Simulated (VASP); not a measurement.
# Native point defects of Te2Mo, part 6 of 13

Wanted: a map of the native defects of Te2Mo, all in one supercell and at one level. The start is a cell from a database of measured crystal structures.

VASP 6.6.1, plane waves and PAW; the level of theory is named at each step.

So far. Step 6 (Reference Te): The run ended after 13 ionic steps, 0.171 eV below its first step, once forces and stress met EDIFFG = -0.02. Step 6 (Reference Te): Energy at zero smearing: -11.41008 eV.

## 7. The defect cell, 53 atoms, charge 0, defect Mo vacancy

This step: LDA, no spin polarisation; plane waves and PAW (Te, Mo) (VASP 6.6.1).

System of this step: Te36Mo17. The cell holds 53 atoms: 36 Te and 17 Mo. Cell: a = 10.411 Å, b = 10.411 Å, c = 13.709 Å, α = 90.0°, β = 90.0°, γ = 120.0°. It derives from Te2Mo. Nearest the centre at fractional (0.222, 0.111, 0.750): Te30 at 2.67 Å, Te13 at 2.69 Å, Te12 at 2.69 Å, Te10 at 2.71 Å, Te31 at 2.71 Å, Te28 at 2.72 Å, Mo38 at 3.47 Å, Mo37 at 3.47 Å.

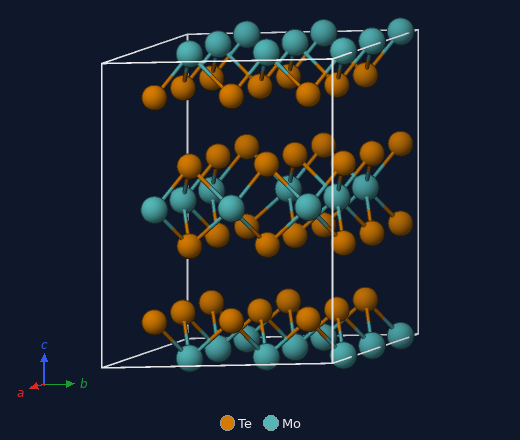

The cell of this step (tellurium orange, molybdenum teal). Some periodic images of atoms are drawn too.

Atoms within 3.3 Å of the defect's centre start slightly displaced, with symmetry off, so that a distortion can develop. The atoms relax at the host's fixed cell.

INCAR

```
SYSTEM = Te36Mo17
PREC = Normal
ENCUT = 300
EDIFF = 1E-05
NELM = 120
ISMEAR = 0
SIGMA = 0.05
LREAL = Auto
ALGO = Fast
GGA = CA
NBANDS = 200
LASPH = .TRUE.
LORBIT = 11
LWAVE = True
LCHARG = .TRUE.
NCORE = 8
IBRION = 2
NSW = 50
ISIF = 2
EDIFFG = -0.03
POTIM = 0.4
MAXMIX = 40
ISYM = 0
```

POSCAR

```
Te36Mo17
1.0
   10.4107099647      0.0000000000      0.0000000000
   -5.2053549822      9.0159393009      0.0000000000
    0.0000000000      0.0000000000     13.7093805325
Te Mo
36 17
Direct
    0.2222222200      0.1111111100      0.3810253400
    0.2222222200      0.4444444400      0.3810253400
    0.2222222200      0.7777777800      0.3810253400
    0.5555555600      0.1111111100      0.3810253400
    0.5555555600      0.4444444400      0.3810253400
    0.5555555600      0.7777777800      0.3810253400
    0.8888888900      0.1111111100      0.3810253400
    0.8888888900      0.4444444400      0.3810253400
    0.8888888900      0.7777777800      0.3810253400
    0.1076935000      0.2206991700      0.8815071800
    0.1111111100      0.5555555600      0.8810253400
    0.1130267700      0.8896031500      0.8818029900
    0.4423447000      0.2217909400      0.8827408900
    0.4444444400      0.5555555600      0.8810253400
    0.4444444400      0.8888888900      0.8810253400
    0.7777777800      0.2222222200      0.8810253400
    0.7777777800      0.5555555600      0.8810253400
    0.7777777800      0.8888888900      0.8810253400
    0.2222222200      0.1111111100      0.1189746600
    0.2222222200      0.4444444400      0.1189746600
    0.2222222200      0.7777777800      0.1189746600
    0.5555555600      0.1111111100      0.1189746600
    0.5555555600      0.4444444400      0.1189746600
    0.5555555600      0.7777777800      0.1189746600
    0.8888888900      0.1111111100      0.1189746600
    0.8888888900      0.4444444400      0.1189746600
    0.8888888900      0.7777777800      0.1189746600
    0.1086583100      0.2209659000      0.6165869300
    0.1111111100      0.5555555600      0.6189746600
    0.1135861200      0.8863779800      0.6226709100
    0.4462356700      0.2274609700      0.6180276100
    0.4444444400      0.5555555600      0.6189746600
    0.4444444400      0.8888888900      0.6189746600
    0.7777777800      0.2222222200      0.6189746600
    0.7777777800      0.5555555600      0.6189746600
    0.7777777800      0.8888888900      0.6189746600
    0.2222222200      0.4444444400      0.7500000000
    0.2222222200      0.7777777800      0.7500000000
    0.5555555600      0.1111111100      0.7500000000
    0.5555555600      0.4444444400      0.7500000000
    0.5555555600      0.7777777800      0.7500000000
    0.8888888900      0.1111111100      0.7500000000
    0.8888888900      0.4444444400      0.7500000000
    0.8888888900      0.7777777800      0.7500000000
    0.1111111100      0.2222222200      0.2500000000
    0.1111111100      0.5555555600      0.2500000000
    0.1111111100      0.8888888900      0.2500000000
    0.4444444400      0.2222222200      0.2500000000
    0.4444444400      0.5555555600      0.2500000000
    0.4444444400      0.8888888900      0.2500000000
    0.7777777800      0.2222222200      0.2500000000
    0.7777777800      0.5555555600      0.2500000000
    0.7777777800      0.8888888900      0.2500000000
```

KPOINTS

```
Automatic mesh
0
Gamma
1 1 1
0 0 0
```

PAW data sets: Te and Mo (LDA family, release 64).

Command:

```bash
> mpirun -np 8 vasp_gam
```

What it wrote:

```text
[banner, memory and clock lines left out]
running    8 mpi-ranks, on    1 nodes
 distrk:  each k-point on    8 cores,    1 groups
 distr:  one band on    8 cores,    1 groups

 POSCAR found type information on POSCAR TeMo
 POSCAR found :  2 types and      53 ions
 [... a notice as in an earlier step ...]

 LDA part: xc-table for (Slater(with rela. corr.)+CA(PZ))
 , standard interpolation
 POSCAR, INCAR and KPOINTS ok, starting setup
 FFT: planning ... GRIDC
 FFT: planning ... GRID_SOFT
 FFT: planning ... GRID
 WAVECAR not read
 entering main loop
       N       E                     dE             d eps       ncg     rms          rms(c)
DAV:   1     0.185577985176E+04    0.18558E+04   -0.10099E+05   400   0.912E+02
DAV:   2    -0.115768090275E+03   -0.19715E+04   -0.18576E+04   584   0.216E+02
DAV:   3    -0.356644974327E+03   -0.24088E+03   -0.23077E+03   480   0.767E+01
DAV:   4    -0.368296202672E+03   -0.11651E+02   -0.11493E+02   520   0.165E+01
DAV:   5    -0.368701055423E+03   -0.40485E+00   -0.40271E+00   560   0.351E+00    0.699E+01
RMM:   6    -0.360611275818E+03    0.80898E+01   -0.21560E+01   404   0.734E+00    0.307E+01
RMM:   7    -0.359002848195E+03    0.16084E+01   -0.14638E+01   400   0.510E+00    0.114E+01
RMM:   8    -0.358405420728E+03    0.59743E+00   -0.57636E+00   418   0.364E+00    0.368E+00
RMM:   9    -0.358210285237E+03    0.19514E+00   -0.11389E+00   413   0.167E+00    0.217E+00
RMM:  10    -0.358122584630E+03    0.87701E-01   -0.26802E-01   408   0.850E-01    0.109E+00
RMM:  11    -0.358119362061E+03    0.32226E-02   -0.12482E-01   428   0.497E-01    0.924E-01
RMM:  12    -0.358111759629E+03    0.76024E-02   -0.42309E-02   409   0.310E-01    0.464E-01
RMM:  13    -0.358111970884E+03   -0.21125E-03   -0.16783E-02   446   0.185E-01    0.263E-01
RMM:  14    -0.358111640463E+03    0.33042E-03   -0.40592E-03   434   0.907E-02    0.179E-01
RMM:  15    -0.358111255209E+03    0.38525E-03   -0.15535E-03   434   0.533E-02    0.918E-02
RMM:  16    -0.358111200707E+03    0.54501E-04   -0.78049E-04   433   0.364E-02    0.340E-02
RMM:  17    -0.358111212414E+03   -0.11707E-04   -0.21554E-04   438   0.184E-02    0.310E-02
RMM:  18    -0.358111198283E+03    0.14131E-04   -0.52394E-05   312   0.104E-02    0.139E-02
RMM:  19    -0.358111198986E+03   -0.70288E-06   -0.23083E-05   263   0.648E-03
   1 F= -.35811120E+03 E0= -.35808289E+03  d E =-.358111E+03
 curvature:   0.00 expect dE= 0.000E+00 dE for cont linesearch  0.000E+00
 trial: gam= 0.00000 g(F)=  0.364E+00 g(S)=  0.000E+00 ort = 0.000E+00 (trialstep = 0.100E+01)
 search vector abs. value=  0.364E+00
 bond charge predicted
       N       E                     dE             d eps       ncg     rms          rms(c)
DAV:   1    -0.358322211678E+03   -0.21101E+00   -0.22708E+01   416   0.777E+00    0.268E+00
RMM:   2    -0.358352400784E+03   -0.30189E-01   -0.41236E-01   400   0.113E+00    0.134E+00
RMM:   3    -0.358359623205E+03   -0.72224E-02   -0.93972E-02   432   0.476E-01    0.795E-01
RMM:   4    -0.358353665768E+03    0.59574E-02   -0.23069E-02   416   0.239E-01    0.617E-01
RMM:   5    -0.358353592935E+03    0.72833E-04   -0.34060E-02   425   0.241E-01    0.527E-01
RMM:   6    -0.358352385522E+03    0.12074E-02   -0.53082E-03   404   0.125E-01    0.277E-01
RMM:   7    -0.358351514018E+03    0.87150E-03   -0.25596E-03   417   0.718E-02    0.109E-01
RMM:   8    -0.358351535372E+03   -0.21353E-04   -0.58305E-04   434   0.360E-02    0.681E-02
RMM:   9    -0.358351515910E+03    0.19461E-04   -0.21027E-04   443   0.182E-02    0.505E-02
RMM:  10    -0.358351484269E+03    0.31642E-04   -0.14711E-04   389   0.150E-02    0.214E-02
RMM:  11    -0.358351485235E+03   -0.96670E-06   -0.83555E-05   345   0.109E-02
   2 F= -.35835149E+03 E0= -.35832349E+03  d E =-.240286E+00
[... from here on, the cycles between the ionic steps are left out ...]
   3 F= -.35837323E+03 E0= -.35834524E+03  d E =-.262029E+00
   4 F= -.35842860E+03 E0= -.35840060E+03  d E =-.553702E-01
   5 F= -.35846101E+03 E0= -.35843299E+03  d E =-.877800E-01
   6 F= -.35849632E+03 E0= -.35846832E+03  d E =-.353166E-01
   7 F= -.35850368E+03 E0= -.35847567E+03  d E =-.426719E-01
   8 F= -.35850906E+03 E0= -.35848101E+03  d E =-.537907E-02
   9 F= -.35851027E+03 E0= -.35848224E+03  d E =-.658521E-02
  10 F= -.35851205E+03 E0= -.35848400E+03  d E =-.178291E-02
  11 F= -.35851213E+03 E0= -.35848409E+03  d E =-.186256E-02
 curvature:  -1.00 expect dE=-0.549E-03 dE for cont linesearch -0.670E-07
 trial: gam= 0.26842 g(F)=  0.546E-03 g(S)=  0.000E+00 ort = 0.118E-04 (trialstep = 0.156E+01)
 search vector abs. value=  0.704E-03
 bond charge predicted
       N       E                     dE             d eps       ncg     rms          rms(c)
DAV:   1    -0.358512552186E+03   -0.42834E-03   -0.10493E-01   400   0.536E-01    0.140E-01
RMM:   2    -0.358512668879E+03   -0.11669E-03   -0.16450E-03   400   0.714E-02    0.658E-02
RMM:   3    -0.358512669652E+03   -0.77311E-06   -0.34182E-04   421   0.304E-02    0.413E-02
RMM:   4    -0.358512665081E+03    0.45709E-05   -0.90218E-05   394   0.145E-02
  12 F= -.35851267E+03 E0= -.35848464E+03  d E =-.537377E-03
 trial-energy change:   -0.000537  1 .order   -0.000517   -0.000856   -0.000179
 step:   1.9706(harm=  1.9706)  dis= 0.00269  next Energy=  -358.512669 (dE=-0.541E-03)
 reached required accuracy - stopping structural energy minimisation
 writing wavefunctions
```

It took 2.7 min on 8 MPI ranks of Intel Xeon Platinum 8375C at 2.90GHz (Ice Lake), shared host; peak memory 1.1 GiB; 19 min of CPU time.

From OUTCAR (step 7):

```text
   NELECT =     318.0000    total number of electrons

 E-fermi :   7.7032

 k-point     1 :       0.0000    0.0000    0.0000
  band No.  band energies     occupation
    ...
    156       7.1856      2.00000
    157       7.1858      2.00000
    158       7.4539      2.00000
    159       7.6985      1.10648
    160       7.7080      0.89244
    161       7.8234      0.00068
    162       7.8284      0.00040
    163       8.2872      0.00000
    164       8.3482      0.00000
    165       8.3486      0.00000
    ...

  Total       -1.2276745     -2.0329704     13.7385641     -0.3334534     -0.0079201     -0.0318060
  in kB       -1.5285676     -2.5312351     17.1057756     -0.4151802     -0.0098612     -0.0396014
  external PRESSURE =       4.3486576 kB  Pullay stress =       0.0000000 kB

 POSITION                                       TOTAL-FORCE (eV/Angst)
 -----------------------------------------------------------------------------------
      1.73480      1.00118      5.20734         0.000791      0.004028      0.004953
      0.00442      4.00466      5.20424         0.001462     -0.003051      0.007393
     -1.73542      7.01759      5.20349         0.000133      0.001540      0.008944
      5.20041      0.99891      5.20365        -0.001013     -0.000674      0.007790
      3.46597      4.00476      5.20437        -0.001429     -0.003407      0.006818
      1.73534      7.01200      5.21008        -0.000054     -0.000685      0.003847
      8.67968      0.99834      5.20405         0.000632     -0.001191      0.007111
      6.94040      4.00695      5.19450        -0.000609      0.000360      0.008669
      5.20636      7.01713      5.20403        -0.000785      0.001393      0.007460
      0.05102      1.97012     12.00174        -0.004374      0.017689      0.006784
     -1.74318      5.00147     12.08119        -0.000538      0.002148     -0.000169
     -3.46606      8.08832     11.99746        -0.007779      0.001325     -0.004351
      3.40588      1.96419     11.99585         0.010803      0.000345      0.000247
      1.73425      5.00298     12.06875        -0.003652     -0.001696      0.010586
     -0.00271      8.01694     12.06927         0.008988      0.000291      0.007979
      6.94061      2.01403     12.07968        -0.003262     -0.005422      0.007190
      5.21356      5.00247     12.08143        -0.000266      0.003017     -0.000999
      3.47512      8.01618     12.06999        -0.006187     -0.005888      0.006100
      1.73449      1.00232      1.64794        -0.002896      0.000260      0.001801
      0.00445      4.00408      1.65181        -0.000914     -0.004092      0.000316
     -1.73488      7.01727      1.65136         0.000585      0.002004      0.002996
      5.20012      0.99919      1.65227         0.000095     -0.001998     -0.000910
      3.46576      4.00438      1.65097        -0.000832     -0.001405     -0.001975
      1.73543      7.01194      1.64527        -0.000257     -0.003827      0.010830
[...]
-----------------------------------------------------------------------------------
    total drift:                                0.009710      0.009137      0.003413

  FREE ENERGIE OF THE ION-ELECTRON SYSTEM (eV)
  ---------------------------------------------------
  free  energy   TOTEN  =      -358.5126650815 eV

  energy  without entropy=     -358.4566132679  energy(sigma->0) =     -358.48463917

[... 6 parts as in an earlier step ...]

[... 4 further parts left out ...]
```

Step by step:

| step | energy less that of the first step (eV) | largest force (eV/Å) |
| --- | --- | --- |
| 1 | 0.0000 | 1.1094 |
| 2 | -0.2403 | 0.4773 |
| 3 | -0.2620 | 0.4788 |
| 4 | -0.3174 | 0.3576 |
| 5 | -0.3498 | 0.2288 |
| 6 | -0.3851 | 0.1271 |
| 7 | -0.3925 | 0.1881 |
| 8 | -0.3979 | 0.1101 |
| 9 | -0.3991 | 0.0675 |
| 10 | -0.4008 | 0.0344 |
| 11 | -0.4009 | 0.0411 |
| 12 | -0.4015 | 0.0194 |

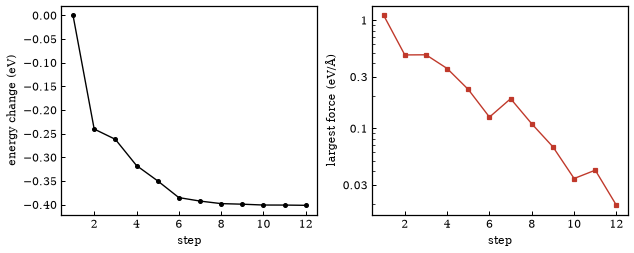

Energy and largest force along the relaxation.

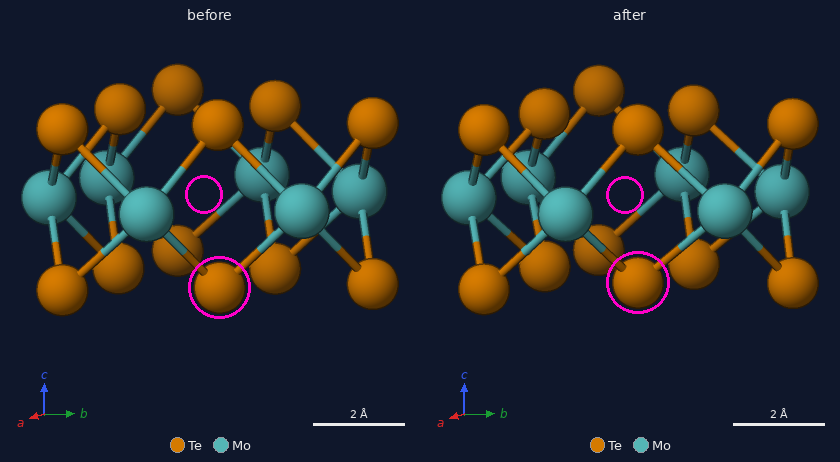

Before and after: the atoms that start within 5 Å of the centre. Te31, which moves most, is ringed if it is among them. A ring with no atom in it marks the empty centre.

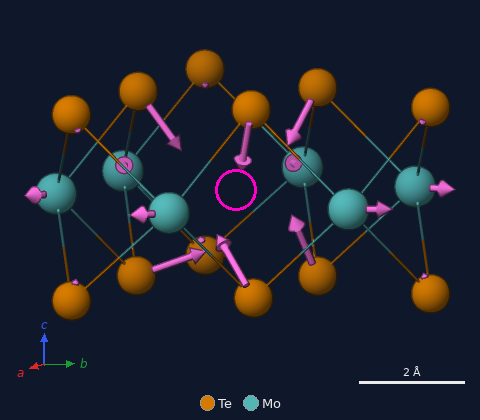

Displacements in the relaxation near the centre, exaggerated; the longest in the cell stands for 0.13 Å. A ring marks the centre wherever it is empty.

The atoms that moved most (Å):

| atom | dx | dy | dz | length |
| --- | --- | --- | --- | --- |
| Te31 | -0.050 | -0.083 | 0.093 | 0.134 |
| Te28 | 0.066 | -0.019 | 0.106 | 0.126 |
| Te13 | -0.045 | -0.035 | -0.106 | 0.120 |
| Te10 | 0.079 | -0.020 | -0.083 | 0.116 |
| Te30 | -0.036 | 0.103 | 0.039 | 0.116 |
| Te12 | -0.012 | 0.068 | -0.092 | 0.114 |
| Mo42 | -0.049 | -0.038 | 0.000 | 0.062 |
| Mo38 | 0.055 | -0.021 | 0.003 | 0.059 |

This step gave:

```
electronic cycles       : 96
electrons               : 318
free energy (TOTEN)     : -358.5127 eV
energy at zero smearing : -358.4846 eV
Fermi energy            : 7.703 eV
```

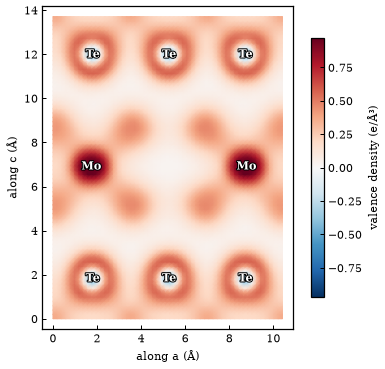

Valence density in the ac plane at fractional y = 0.111, through the centre, with atoms of Te and Mo within 0.45 Å of it. It is the smooth field of the valence electrons, not physical close to the nuclei.

The run ended after 12 ionic steps, 0.401 eV below its first step, once the forces on the free atoms met EDIFFG = -0.03.

The 6 first neighbours (Te) lie 2.69 Å from the site in the perfect crystal and 2.59 Å on average after the relaxation (-3.9 %).

Levels at the Fermi energy are partly filled: the carrier is shared among close levels or spread over a band.

(Part 6 of 13 ends here.)

[Lines on the potential files, build, host, timing and source positions are cut from VASP's logs without a mark.]

[Logs are printed without paths, hosts, clocks, repeated set-up lines and the standing remarks that a program may print on its own settings, such as how far it seeks lower states.]

[Hosts, paths, dates, database ids (printed as entryN), source tags and the programs' standing remarks are cut or masked in the printed files.]

[Runs that stopped without an error message from VASP are left out.]

[In band tables of VASP the shares of atoms and orbitals are scaled to a sum of 1 inside the atoms' spheres.]
